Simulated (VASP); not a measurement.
**A VASP study of Te2Pt (Moncheite) (PBE + D3(BJ)): structure first, properties next**

Aim: relax Te2Pt (Moncheite) with PBE + D3(BJ), compute its properties on that cell and hold them against experiment. The steps: full relaxation (PBE + D3(BJ)), single point with fields (PBE + D3(BJ)), bands along the symmetry lines (PBE + D3(BJ)), total and projected DOS (PBE + D3(BJ)), vibrations at Γ (PBE + D3(BJ)), core levels (PBE + D3(BJ)) and bands along the symmetry lines (PBE + D3(BJ) + SOC). The start is a cell from a database of measured crystal structures.

Method: PBE with D3(BJ); plane waves and PAW (Te, Pt), in the first sound run; inputs show where later runs differ, in VASP 6.6.1.

**Measured values to reproduce.**

For PtTe2, trigonal 1T (CdI2 type) (flux-grown single crystal), “New three-dimensional dispersion in the type-II Dirac semimetals PtTe2 and PdTe2 revealed through Angle Resolved Photoemission Spectroscopy” (2024, arxiv:2312.15371) quotes earlier work: lattice constant a (a = b) 4.025 Å; lattice constant c 5.224 Å.

For PtTe2, 1T, CdI2-type trigonal (self-flux grown single crystal; value given as approximate, 300 K), “Lorentz-violating type-II Dirac fermions in transition metal dichalcogenide PtTe2” (2016, arxiv:1607.03643) gives, by Raman spectroscopy: Raman mode (Eg) about 110 cm⁻¹; Raman mode (A1g) 157 cm⁻¹.

This is a report of a sequence of runs, with most program output left out.

The database entry behind the starting cell differs from later determinations by our own check (about 0.4 % short, ideal inner coordinate), so it need not match the best structure at ambient conditions.

## Step 1: Set-up

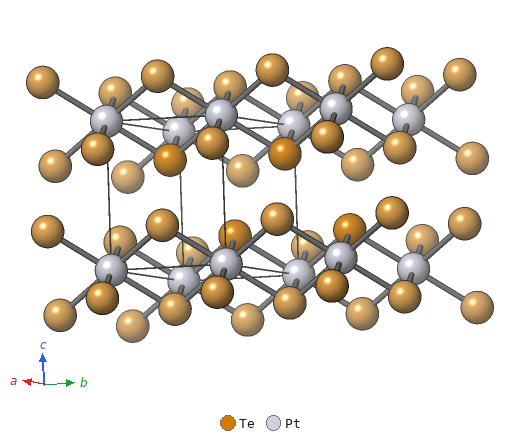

The cell as given, from a free direction (tellurium orange, platinum light grey). 1×2×1 cells are drawn. Some periodic images of atoms are drawn too.

As a file:

```xyz
3
Lattice="4.0100 0.0000 0.0000 -2.0050 3.4728 0.0000 0.0000 0.0000 5.2010" Properties=species:S:1:pos:R:3 pbc="T T T"
Te    0.0000    2.3152    1.3002
Te    2.0050    1.1576    3.9007
Pt    0.0000    0.0000    0.0000
```

## Step 2: Full relaxation (PBE + D3(BJ))

Properties are meant for the cell that this level of theory prefers, so cell and atoms are relaxed first (ISIF = 3) until forces and stress are small; EDIFFG sets the threshold. PBE, the usual starting point, adds the gradient of the density. A dispersion term adds the long-range attraction that semilocal functionals lack. D3 with Becke-Johnson damping keeps a finite attraction at short range.

Input file INCAR:

```
SYSTEM = Te2Pt
PREC = Accurate
ENCUT = 400
EDIFF = 1E-06
NELM = 100
ISMEAR = 0
SIGMA = 0.05
LREAL = .FALSE.
ALGO = Normal
GGA = PE
IVDW = 12
NBANDS = 17
LORBIT = 11
LWAVE = .FALSE.
LCHARG = .FALSE.
KPAR = 2
IBRION = 2
NSW = 60
ISIF = 3
EDIFFG = -0.01
```

Input file POSCAR:

```
Te2Pt
1.0
    4.0100000000      0.0000000000      0.0000000000
   -2.0050000000      3.4727618692      0.0000000000
    0.0000000000      0.0000000000      5.2010000000
Te Pt
2 1
Direct
    0.3333333333      0.6666666667      0.2500000000
    0.6666666667      0.3333333333      0.7500000000
    0.0000000000      0.0000000000      0.0000000000
```

Input file KPOINTS:

```
Automatic mesh
0
Gamma
6 6 4
0 0 0
```

PAW data sets: Te and Pt (PBE family, release 64).

The run is started by

```bash
> mpirun -np 2 vasp_std
```

Wall time 37 s (2 MPI ranks of AMD EPYC 9R45, shared host); peak memory 0.34 GiB; 72 s of CPU time.

The k-mesh is coarse for a metal. The run keeps the 12 symmetry operations of its start, so it cannot find a distortion of lower symmetry.

The steps of the relaxation:

| step | energy less that of the first step (eV) | largest force (eV/Å) | pressure (GPa) | volume (Å³) |
| --- | --- | --- | --- | --- |
| 1 | 0.0000 | 1.0756 | 4.60 | 72.43 |
| 2 | 0.0700 | 0.4823 | -7.10 | 79.94 |
| 3 | -0.0609 | 0.3573 | -0.93 | 75.29 |
| 4 | -0.0609 | 0.3712 | -0.81 | 75.23 |
| 5 | -0.0758 | 0.2542 | -0.53 | 74.44 |
| 6 | -0.0869 | 0.0031 | 0.24 | 72.85 |
| 7 | -0.0870 | 0.0257 | 0.17 | 73.02 |
| 8 | -0.0895 | 0.0659 | -0.45 | 73.09 |
| 9 | -0.0896 | 0.0749 | -0.52 | 73.10 |
| 10 | -0.0908 | 0.0187 | 0.12 | 72.51 |
| 11 | -0.0908 | 0.0247 | 0.06 | 72.57 |
| 12 | -0.0908 | 0.0256 | 0.05 | 72.58 |
| 13 | -0.0909 | 0.0197 | -0.01 | 72.63 |
| 14 | -0.0909 | 0.0141 | -0.05 | 72.67 |
| 15 | -0.0909 | 0.0049 | 0.06 | 72.62 |
| 16 | -0.0909 | 0.0011 | 0.04 | 72.64 |

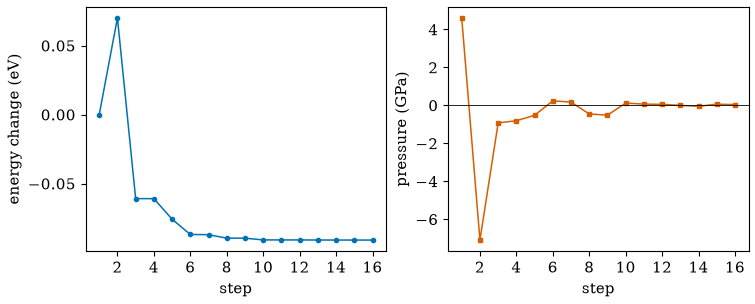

Energy and pressure along the relaxation.

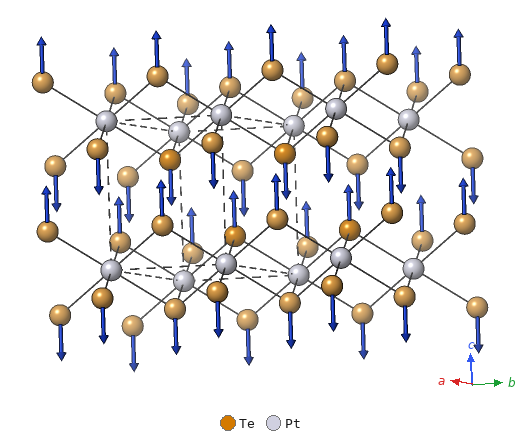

Displacements in the relaxation, exaggerated, measured against the changing cell; the longest in the cell stands for 0.08 Å. 1×2×1 cells are drawn. Some periodic images of atoms are drawn too.

| conventional cell, symmetrised | before | after | change |
| --- | --- | --- | --- |
| a (Å) | 4.010 | 4.046 | +0.9 % |
| b (Å) | 4.010 | 4.046 | +0.9 % |
| c (Å) | 5.201 | 5.124 | -1.5 % |
| volume (Å³/atom) | 24.14 | 24.21 | +0.3 % |

The atoms that moved most (Å, as changes of fractional coordinates times the final cell):

| atom | dx | dy | dz | length |
| --- | --- | --- | --- | --- |
| Te2 | 0.000 | 0.000 | -0.078 | 0.078 |
| Te1 | 0.000 | 0.000 | 0.078 | 0.078 |

Final coordinates:

```
Te Pt
1.0
     4.04573    0.00000    0.00000
    -2.02287    3.50371    0.00000
     0.00000    0.00000    5.12441
Te Pt
2 1
Direct
  0.33333 0.66667 0.26531
  0.66667 0.33333 0.73469
  0.00000 0.00000 0.00000
```

This step gave:

```yaml
electrons: 22
bands: 17
irreducible_k_points: 24
symmetry_operations: 12
free_energy_toten: -15.20 eV
energy_at_zero_smearing: -15.20 eV
fermi_energy: 8.835 eV
pressure: 0.03593 GPa
metallic: yes
scf_cycles_over_all_ionic_steps: 106
```

It ends with a largest force of 0.001 eV/Å and a pressure of 0.04 GPa. The volume lies +0.3 % from that of the database's start.

## Step 3: Single point with fields (PBE + D3(BJ))

A single point on the relaxed cell gives a clean self-consistent state, with density, ELF and potential written out.

Changes to INCAR since step 2:

```diff
@@ -14,7 +14,5 @@
 LWAVE = .FALSE.
-LCHARG = .FALSE.
-KPAR = 2
-IBRION = 2
-NSW = 60
-ISIF = 3
-EDIFFG = -0.01
+LCHARG = .TRUE.
+ISIF = 2
+LELF = .TRUE.
+LVHAR = .TRUE.
```

Input file POSCAR:

```
Te2Pt
1.0
    4.0457316313      0.0000000000      0.0000000000
   -2.0228658157      3.5037063697      0.0000000000
    0.0000000000      0.0000000000      5.1244101219
Te Pt
2 1
Direct
    0.3333333333      0.6666666667      0.2653140221
    0.6666666667      0.3333333333      0.7346859779
    0.0000000000      0.0000000000      0.0000000000
```

KPOINTS is that of step 2.

The run is started by

```bash
> mpirun -np 2 vasp_std
```

Wall time 5 s (2 MPI ranks); peak memory 0.26 GiB.

This step gave:

```yaml
scf_cycles: 13
bands: 18
free_energy_toten: -15.21 eV
pressure: 0.05366 GPa
```

Valence electrons inside each PAW sphere by angular momentum. Sphere charges, by row:

| atom | s (e) | p (e) | d (e) | tot (e) |
| --- | --- | --- | --- | --- |
| Te1 | 1.397 | 1.86 | 0.073 | 3.331 |
| Te2 | 1.397 | 1.86 | 0.073 | 3.331 |
| Pt3 | 0.671 | 0.628 | 8.092 | 9.391 |

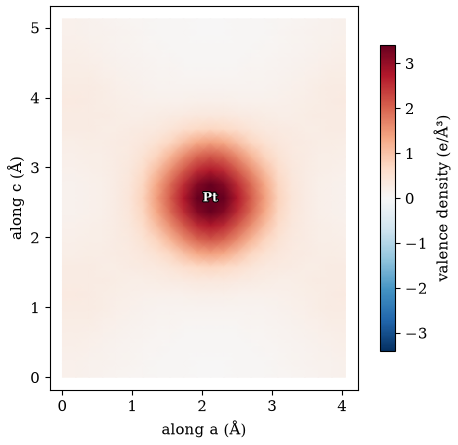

Valence density in the ac plane at fractional y = 0.000, with atoms of Pt within 0.2 Å of it. It is the smooth field of the valence electrons, not physical close to the nuclei. The map starts off the cell's origin, so that atoms lie inside it.

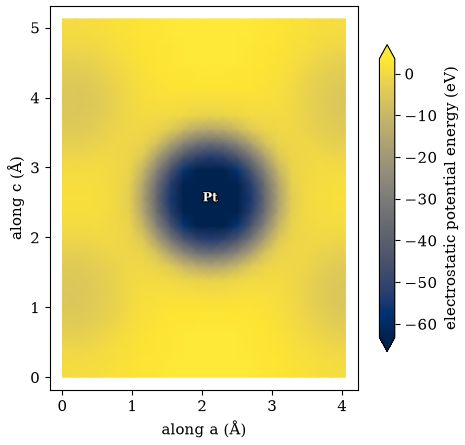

Electrostatic potential energy in the ac plane at fractional y = 0.000, with atoms of Pt within 0.2 Å of it. With pseudopotentials it is smooth inside the atoms' cores, unlike the true potential. The map starts off the cell's origin, so that atoms lie inside it.

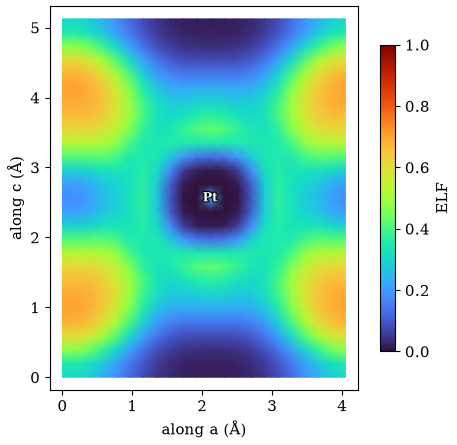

ELF in the ac plane at fractional y = 0.000, with atoms of Pt within 0.2 Å of it. It is the smooth field of the valence electrons, not physical close to the nuclei. The map starts off the cell's origin, so that atoms lie inside it.

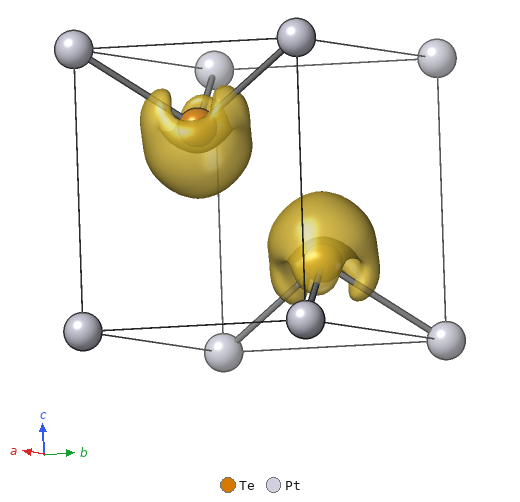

Surface of ELF = 0.81. Bonds to atoms that aren't drawn are left out.

In this run the pressure is 0.05 GPa, small enough to go on.

## Step 4: Bands along the symmetry lines (PBE + D3(BJ))

Levels along the symmetry lines show where the bands peak and cross; KPOINTS_OPT computes them in the converged potential.

Input file INCAR:

```
SYSTEM = Te2Pt
PREC = Accurate
ENCUT = 400
EDIFF = 1E-06
NELM = 100
ISMEAR = 0
SIGMA = 0.05
LREAL = .FALSE.
ALGO = Normal
GGA = PE
IVDW = 12
NBANDS = 24
LORBIT = 11
LWAVE = .FALSE.
LCHARG = .FALSE.
KPAR = 2
```

POSCAR is that of step 3.

KPOINTS is that of step 3.

Input file KPOINTS_OPT:

```
Line mode
16
Line-mode
Reciprocal
  0.00000000   0.00000000   0.00000000 GAMMA
  0.50000000   0.00000000   0.00000000 M

  0.50000000   0.00000000   0.00000000 M
  0.33333333   0.33333333   0.00000000 K

  0.33333333   0.33333333   0.00000000 K
  0.00000000   0.00000000   0.00000000 GAMMA

  0.00000000   0.00000000   0.00000000 GAMMA
  0.00000000   0.00000000   0.50000000 A

  0.00000000   0.00000000   0.50000000 A
  0.50000000   0.00000000   0.50000000 L

  0.50000000   0.00000000   0.50000000 L
  0.33333333   0.33333333   0.50000000 H

  0.33333333   0.33333333   0.50000000 H
  0.00000000   0.00000000   0.50000000 A

  0.50000000   0.00000000   0.50000000 L
  0.50000000   0.00000000   0.00000000 M

  0.33333333   0.33333333   0.00000000 K
  0.33333333   0.33333333   0.50000000 H
```

The run is started by

```bash
> mpirun -np 2 vasp_std
```

The job ended after 25 s (2 MPI ranks; peak memory 0.36 GiB; 48 s of CPU time).

Spin-orbit coupling is off here; with elements this heavy it splits and shifts levels by tenths of an eV or more.

This step gave:

```
SCF cycles : 14
bands      : 24
pressure   : 0.02655 GPa
```

The electronic bands at the labelled points (eV, zero at the Fermi level; # counts the bands kept):

| point | #6 | #7 | #8 | #9 | #10 | #11 | #12 | #13 |
| --- | --- | --- | --- | --- | --- | --- | --- | --- |
| Γ | -2.68 | -0.49 | -0.49 | 0.81 | 0.81 | 1.59 | 2.60 | 4.20 |
| M | -3.42 | -3.37 | -3.31 | -2.89 | 0.07 | 2.62 | 3.93 | 5.40 |
| K | -3.61 | -1.92 | -1.80 | -1.80 | -0.20 | -0.20 | 2.53 | 6.47 |
| Γ | -2.68 | -0.49 | -0.49 | 0.81 | 0.81 | 1.59 | 2.60 | 4.20 |
| A | -2.30 | -1.38 | -1.31 | -1.31 | 2.22 | 2.22 | 4.19 | 4.96 |
| L | -3.38 | -3.22 | -2.29 | -0.70 | 0.25 | 1.35 | 4.38 | 4.43 |
| H | -3.99 | -3.45 | -2.70 | -2.70 | 2.62 | 2.62 | 5.84 | 6.77 |
| A | -2.30 | -1.38 | -1.31 | -1.31 | 2.22 | 2.22 | 4.19 | 4.96 |
| jump to L | -3.38 | -3.22 | -2.29 | -0.70 | 0.25 | 1.35 | 4.38 | 4.43 |
| M | -3.42 | -3.37 | -3.31 | -2.89 | 0.07 | 2.62 | 3.93 | 5.40 |
| jump to K | -3.61 | -1.92 | -1.80 | -1.80 | -0.20 | -0.20 | 2.53 | 6.47 |
| H | -3.99 | -3.45 | -2.70 | -2.70 | 2.62 | 2.62 | 5.84 | 6.77 |

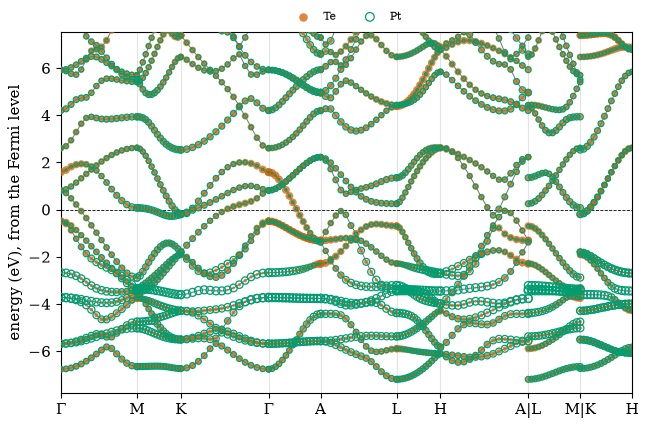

Electronic bands along the path; dots are coloured as in the legend, and their area grows with the weight.

There is no gap at this level.

## Step 5: Total and projected DOS (PBE + D3(BJ))

Here the states are counted by energy and projected on the atoms. The mesh is finer than in the run before.

Changes to INCAR since step 4:

```diff
@@ -5,3 +5,3 @@
 NELM = 100
-ISMEAR = 0
+ISMEAR = -5
 SIGMA = 0.05
@@ -16 +16,2 @@
 KPAR = 2
+NEDOS = 2001
```

POSCAR is that of step 4.

Input file KPOINTS:

```
Automatic mesh
0
Gamma
8 8 6
0 0 0
```

The run is started by

```bash
> mpirun -np 2 vasp_std
```

Wall time 13 s (2 MPI ranks); peak memory 0.37 GiB; 25 s of CPU time.

With tetrahedra the forces and stress of a metal are not exact derivatives of the energy.

This step gave:

- SCF cycles: 15
- irreducible k-points: 50
- free energy (TOTEN): -15.22 eV
- Fermi energy: 8.872 eV
- pressure: 0.02266 GPa
- DOS at the Fermi level: 1.010 states/eV/cell

The density of states has structure finer than the step of the table below, so its rows give means over 1 eV, whole bins alone (the curve runs from -12.0 to 6.55 eV). Peaks (eV: height): total -5.5: 6.03, -5.3: 5.48, -4.0: 7.57, -3.4: 11.7; Pt d -5.5: 3.12, -4.0: 5.12, -3.6: 3.79, -3.4: 9.38; Te p -6.5: 1.30, -5.5: 1.21, -5.3: 1.14, 1.9: 0.991; Te s -11.7: 3.51; Pt s -6.5: 0.841, -5.2: 0.168, -3.4: 0.332, 3.7: 0.487.

States under -12.0 eV and over 6.5 eV are left out. Density of states against energy, zero at the Fermi level; means over each step; values in states/eV/cell:

| energy (eV) | total | Pt d | Te p | Te s | Pt s | Te d |
| --- | --- | --- | --- | --- | --- | --- |
| -11 | 0.616 | 0.0356 | 0.00549 | 0.410 | 0.00505 | 2.6e-4 |
| -10 | 0 | 0 | 0 | 0 | 0 | 0 |
| -9 | 0 | 0 | 0 | 0 | 0 | 0 |
| -8 | 0 | 0 | 0 | 0 | 0 | 0 |
| -7 | 0.882 | 0.121 | 0.225 | 0.0150 | 0.145 | 0.00385 |
| -6 | 2.78 | 0.943 | 0.665 | 0.0365 | 0.120 | 0.0131 |
| -5 | 2.99 | 1.39 | 0.582 | 0.0608 | 0.0966 | 0.0247 |
| -4 | 3.87 | 2.46 | 0.435 | 0.0532 | 0.0652 | 0.0336 |
| -3 | 3.80 | 2.21 | 0.508 | 0.0506 | 0.114 | 0.0290 |
| -2 | 2.31 | 0.701 | 0.687 | 0.0429 | 0.0186 | 0.0206 |
| -1 | 1.36 | 0.241 | 0.511 | 0.0340 | 0.0125 | 0.0169 |
| 0 | 1.06 | 0.302 | 0.320 | 0.0473 | 0.0123 | 0.0211 |
| 1 | 1.79 | 0.457 | 0.628 | 0.0556 | 0.0222 | 0.0378 |
| 2 | 1.43 | 0.323 | 0.607 | 0.0262 | 0.0144 | 0.0231 |
| 3 | 0.299 | 0.0169 | 0.0445 | 0.00682 | 0.0601 | 0.0301 |
| 4 | 1.63 | 0.0953 | 0.275 | 0.0421 | 0.280 | 0.154 |
| 5 | 1.78 | 0.101 | 0.208 | 0.0482 | 0.114 | 0.207 |
| 6 | 1.60 | 0.0750 | 0.120 | 0.0374 | 0.0210 | 0.253 |

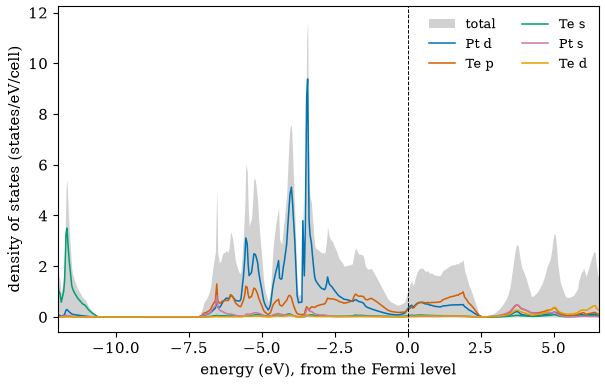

Density of states against energy.

The finer mesh and the other smearing move the Fermi level by +0.04 eV from the 6×6×4 run, a small shift, which tests the Fermi level alone. Of the states within 0.3 eV of the Fermi level, the largest shares in the PAW spheres are Te p 30 % and Pt d 29 %. The rest lies in smaller channels or between the spheres.

## Step 6: Vibrations at Γ (PBE + D3(BJ))

Zone-centre modes test whether the atoms sit at a minimum within this cell. IBRION = 6 takes the force constants from differences of forces between displaced cells, so the forces must be tight.

Input file INCAR:

```
SYSTEM = Te2Pt
PREC = Accurate
ENCUT = 400
EDIFF = 1E-08
NELM = 100
ISMEAR = 1
SIGMA = 0.2
LREAL = .FALSE.
ALGO = Normal
GGA = PE
IVDW = 12
NBANDS = 17
LORBIT = 11
LWAVE = .FALSE.
LCHARG = .FALSE.
KPAR = 2
IBRION = 6
NFREE = 2
POTIM = 0.015
ISIF = 2
NSW = 1
```

POSCAR is that of step 5.

Input file KPOINTS:

```
Automatic mesh
0
Gamma
11 11 8
0 0 0
```

The run is started by

```bash
> mpirun -np 2 vasp_std
```

Elapsed: 3.5 min, on 2 MPI ranks; peak memory 1.4 GiB.

The last energy, forces, stress and levels in OUTCAR belong to the last displaced cell, not to the cell of POSCAR.

Numbers from this step:

- bands: 17
- irreducible k-points: 110
- pressure of the cell: -0.02853 GPa
- largest force of the cell: 0.05720 eV/Å

The modes at Γ (shares of kinetic energy by element, %):

| mode | frequency (cm⁻¹) | symmetry | Te % | Pt % |
| --- | --- | --- | --- | --- |
| 1 | 0.0 | acoustic | 57 | 43 |
| 2 | 0.0 | acoustic | 57 | 43 |
| 3 | 0.0 | acoustic | 57 | 43 |
| 4 | 104.6 | Eg | 100 | 0 |
| 5 | 104.6 | Eg | 100 | 0 |
| 6 | 154.1 | A1g | 100 | 0 |
| 7 | 161.6 | A2u | 43 | 57 |
| 8 | 170.9 | Eu | 43 | 57 |
| 9 | 170.9 | Eu | 43 | 57 |

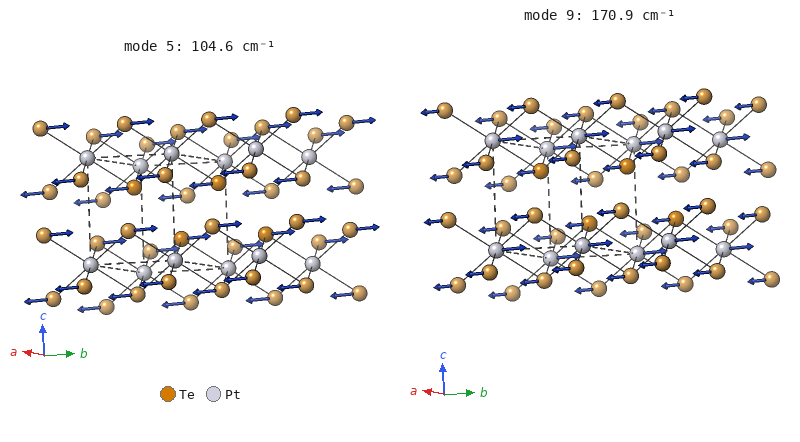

Displacement patterns of modes 5 and 9 at Γ; arrows are exaggerated. 1×2×1 cells are drawn. Some periodic images of atoms are drawn too.

The three acoustic modes come out at zero, and all others are real. By the characters of their eigenvectors the optical modes sort into (cm⁻¹) Raman active: Eg 105, A1g 154; infrared active: A2u 162, Eu 171. With a centre of inversion no mode is active in both.

## Step 7: Core levels (PBE + D3(BJ))

Core levels shift with the potential at each site, so they tell like atoms on unlike sites apart.

Input file INCAR:

```
SYSTEM = Te2Pt
PREC = Accurate
ENCUT = 400
EDIFF = 1E-06
NELM = 100
ISMEAR = 0
SIGMA = 0.05
LREAL = .FALSE.
ALGO = Normal
GGA = PE
IVDW = 12
NBANDS = 17
LORBIT = 11
LWAVE = .FALSE.
LCHARG = .FALSE.
KPAR = 2
ICORELEVEL = 1
```

POSCAR is that of step 6.

Input file KPOINTS:

```
Automatic mesh
0
Gamma
6 6 4
0 0 0
```

The run is started by

```bash
> mpirun -np 2 vasp_std
```

It took 4.8 s on 2 MPI ranks; peak memory 0.32 GiB; 8.7 s of CPU time.

These are scalar-relativistic Kohn-Sham levels of the ground state, with no core hole, so they are not binding energies.

Numbers from this step:

| Item | Value |
| --- | --- |
| SCF cycles | 13 |
| irreducible k-points | 24 |
| free energy (TOTEN) | -15.21 eV |
| Fermi energy | 8.835 eV |
| pressure | 0.05375 GPa |

Kohn-Sham core levels. Core levels, by row:

| atom | shell | level below the Fermi level (eV) |
| --- | --- | --- |
| Te1 | 1s | 31617 |
| Te1 | 2s | 4845 |
| Te1 | 2p | 4348 |
| Te1 | 3s | 960.7 |
| Te1 | 3p | 799.4 |
| Te1 | 3d | 555.6 |
| Te1 | 4s | 160.2 |
| Te1 | 4p | 110.2 |
| Te1 | 4d | 37.54 |
| Te2 | 1s | 31617 |
| Te2 | 2s | 4845 |
| Te2 | 2p | 4348 |
| Te2 | 3s | 960.7 |
| Te2 | 3p | 799.4 |
| Te2 | 3d | 555.6 |
| Te2 | 4s | 160.2 |
| Te2 | 4p | 110.2 |
| Te2 | 4d | 37.54 |
| Pt3 | 1s | 78399 |
| Pt3 | 2s | 13769 |
| Pt3 | 2p | 11929 |
| Pt3 | 3s | 3233 |
| Pt3 | 3p | 2697 |
| Pt3 | 3d | 2117 |
| Pt3 | 4s | 692.8 |
| Pt3 | 4p | 517.3 |
| Pt3 | 4d | 304.4 |
| Pt3 | 4f | 67.78 |
| Pt3 | 5s | 99.29 |
| Pt3 | 5p | 53.4 |

Atoms of one element give levels within 0.1 eV of each other.

[end of part 1 of 2]

[Lines on the potential files, build, host, timing and source positions are cut from VASP's logs without a mark.]

[Logs are printed without paths, hosts, clocks, repeated set-up lines and the standing remarks that a program may print on its own settings, such as how far it seeks lower states.]

[Hosts, paths, dates, database ids (printed as entryN), source tags and the programs' standing remarks are cut or masked in the printed files.]

[A measured line is paired with the nearest computed mode of its activity, which favours agreement.]

[In band tables of VASP the shares of atoms and orbitals are scaled to a sum of 1 inside the atoms' spheres.]
